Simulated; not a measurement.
# ZrCuSiP: one candidate structure

Where does ZrCuSiP go from the start given, structure listed in a database for this formula (P4/nmm, No. 129)?

Method: DFT r2SCAN, scalar-relativistic, plane waves, PAW.

**1. The structure to begin with**

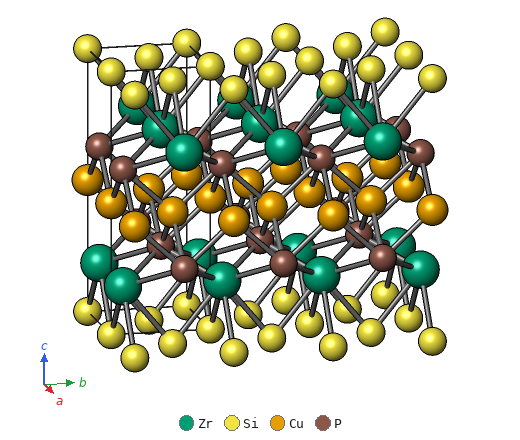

Start, viewed slightly off an axis; zirconium teal, silicon yellow, copper amber, phosphorus brown. 2×3×1 cells are drawn. Atoms on the faces are drawn again on the opposite ones.

Structure file:

```xyz
8
Lattice="3.5935 0.0000 0.0000 0.0000 3.5935 0.0000 0.0000 0.0000 9.5264" Properties=species:S:1:pos:R:3 pbc="T T T"
Zr    0.0000    1.7967    7.3485
Zr    1.7967    0.0000    2.1779
Si    1.7967    1.7967    0.0000
Si    0.0000    0.0000    0.0000
Cu    1.7967    1.7967    4.7632
Cu    0.0000    0.0000    4.7632
P     0.0000    1.7967    3.1264
P     1.7967    0.0000    6.3999
```

**2. A first look at the start**

Contents of input.yaml:

```yaml
crystal:
  lattice:
    - [3.593484, 0.0, 0.0]
    - [0.0, 3.593484, 0.0]
    - [0.0, 0.0, 9.526377]
  atoms:
    - { symbol: Zr, position: [0.0, 0.5, 0.771383] }
    - { symbol: Zr, position: [0.5, 0.0, 0.228617] }
    - { symbol: Si, position: [0.5, 0.5, 0.0] }
    - { symbol: Si, position: [0.0, 0.0, 0.0] }
    - { symbol: Cu, position: [0.5, 0.5, 0.5] }
    - { symbol: Cu, position: [0.0, 0.0, 0.5] }
    - { symbol: P, position: [0.0, 0.5, 0.328187] }
    - { symbol: P, position: [0.5, 0.0, 0.671813] }
basis:
  ecutwfc: 500
kpoints:
  mp_grid: { grid: [6, 6, 2] }
hamiltonian:
  xc: r2scan
scf:
  occupations: { method: gaussian, width: 0.1 }
  lower_state_search: "off"
output:
  forces: true
  stress: true
  eigenvalues: true
```

Launch:

```sh
> dft run input.yaml --threads 1 --pin off --max-ram 2560MiB --backend cpu --events-out ev --progress --plain --runs-dir out
```

The log of the run:

```text
[... 46 lines left out ...]
SCF 1 converged in 10 iterations: F = -24455.243021 eV  dr2 = 5.37e-8
SCF converged after 10 iterations
Free energy (F): -24455.243021 eV
Harris-Foulkes:  -24455.243021 eV  (|F-HF|=4.72e-8)
Internal energy: -24455.229364 eV  (E = F + TS)
E sigma→0 (E₀):  -24455.236193 eV
Entropy (-TS):   -0.013657 eV (-1.707 meV/atom)
Fermi energy:    13.815467 eV
--- Per-component energies (eV) ---
  E_band       = -1013.785498
  E_kinetic    = 1493.491036
  E_local      = -17453.963589  (includes V_loc(G=0)·N_el)
  E_nonlocal   = 1066.881131
  E_hartree    = 7952.791083
  E_xc         = -704.865011
  E_vxc        = -909.517975  (∫ρ·V_xc dr)
  E_paw        = -11490.780502  (= ΣΔE_a)
  E_vpaw       = -1168.825989  (= ΣTr[D̂ρ^β])
  E_aug_tail   = 0.000322  (compensation charges beyond the density's cutoff)
  E_vtau       = 52.532359  (kinetic-family band-sum trace: ∫τ·v_τ [+ j·A + Jᵃ·Aᵃ] dr)
  E_ewald      = -5317.517583
  E_core_change = -1.266250  (= ΣΔE_core)
  E_smearing   = -0.013657  (= −TS)
  E_closure    = -0.000000  (closes the sum)
  Σ components = -24455.243021   (vs F -24455.243021, Δ=0.00e0)
--- Forces (eV/Å), atoms counted from 1 ---
  atom   1  Zr     0.00000000     0.00000000     0.13905881
  atom   2  Zr     0.00000000     0.00000000    -0.13905881
  atom   3  Si     0.00000000     0.00000000    -0.00000000
  atom   4  Si     0.00000000     0.00000000     0.00000000
  atom   5  Cu     0.00000000     0.00000000     0.00000000
  atom   6  Cu     0.00000000     0.00000000     0.00000000
  atom   7  P      0.00000000     0.00000000     0.25703640
  atom   8  P      0.00000000     0.00000000    -0.25703640
  max |Σ_I F_I| component: 4.14e-25 eV/Å
--- Stress (GPa, compression-positive) ---
       -1.675770       0.000000       0.000000
        0.000000      -1.675770       0.000000
        0.000000       0.000000      -1.424019
  P = ⅓ Tr σ = -1.5919 GPa (-15.919 kbar)
--- Band table (eV; the first three rows and the last of 20) ---
  k-point 0: bands = ["-103.5130", "-103.5029", "-59.3587", "-59.3571", "-59.3571", "-59.3472", "-59.3006", "-59.3006", "-36.9621", "-36.9617", "-14.4163", "-14.3956", "-14.2540", "-14.2540", "-14.2529", "-14.2529", "0.1928", "1.4007", "1.9466", "6.7687", "7.5679", "8.6129", "8.6129", "8.9369", "9.5193", "9.8017", "9.8981", "10.0892", "10.0892", "10.8950", "10.9535", "10.9535", "11.1883", "11.3979", "11.5780", "11.6142", "11.6881", "11.6881", "13.3417", "13.3417", "15.0455", "15.6692", "15.7185", "15.8064", "15.8064", "16.0303", "16.5743", "17.2042"]
  k-point 1: bands = ["-103.5130", "-103.5029", "-59.3587", "-59.3571", "-59.3571", "-59.3472", "-59.3006", "-59.3006", "-36.9621", "-36.9618", "-14.4132", "-14.3988", "-14.2540", "-14.2540", "-14.2529", "-14.2529", "0.3433", "0.9485", "2.3277", "6.3206", "8.0118", "8.6072", "8.6072", "8.9368", "9.4140", "9.8807", "10.0951", "10.0951", "10.5337", "10.7733", "10.8819", "10.9052", "11.2186", "11.2186", "11.3224", "11.3224", "11.3979", "12.0615", "13.4813", "13.4813", "14.8570", "15.2269", "15.6364", "15.7526", "15.8202", "15.8202", "16.8634", "18.0256"]
  k-point 2: bands = ["-103.5123", "-103.5035", "-59.3579", "-59.3534", "-59.3533", "-59.3480", "-59.3046", "-59.3044", "-36.9587", "-36.9584", "-14.4068", "-14.3893", "-14.3120", "-14.3116", "-14.2480", "-14.2471", "0.4835", "1.5994", "2.2069", "7.0680", "7.5875", "8.3739", "8.6551", "8.7495", "9.0580", "9.1346", "9.8074", "9.9076", "9.9563", "10.4085", "10.7489", "10.7848", "10.8037", "11.2845", "11.4213", "11.8153", "11.8657", "12.8620", "12.8759", "12.9901", "14.9421", "15.1609", "15.6356", "15.7805", "16.0514", "16.7867", "16.9865", "16.9897"]
  k-point 19: bands = ["-103.5079", "-103.5079", "-59.3632", "-59.3632", "-59.3529", "-59.3529", "-59.2957", "-59.2957", "-36.9354", "-36.9354", "-14.4410", "-14.4410", "-14.4383", "-14.4383", "-14.3452", "-14.3452", "2.3177", "2.3177", "6.4362", "6.4362", "6.9516", "6.9516", "7.6657", "7.6657", "8.8418", "8.8418", "8.9508", "8.9508", "9.3591", "9.3591", "10.2245", "10.2245", "10.3359", "10.3359", "10.5779", "10.5779", "11.6799", "11.6799", "11.8108", "11.8108", "14.8862", "14.8862", "17.0841", "17.0841", "17.5571", "17.5571", "17.5889", "17.5889"]
```

It took 28 s on 1 thread of Arm Neoverse V1, shared host; peak memory 0.67 GiB.

The probe gives pressure -1.6 GPa, largest force 0.26 eV/Å, gap on this mesh none (metal). By this gap the next run takes a mesh of 10×10×4.

(Part 1 of 2 ends here.)
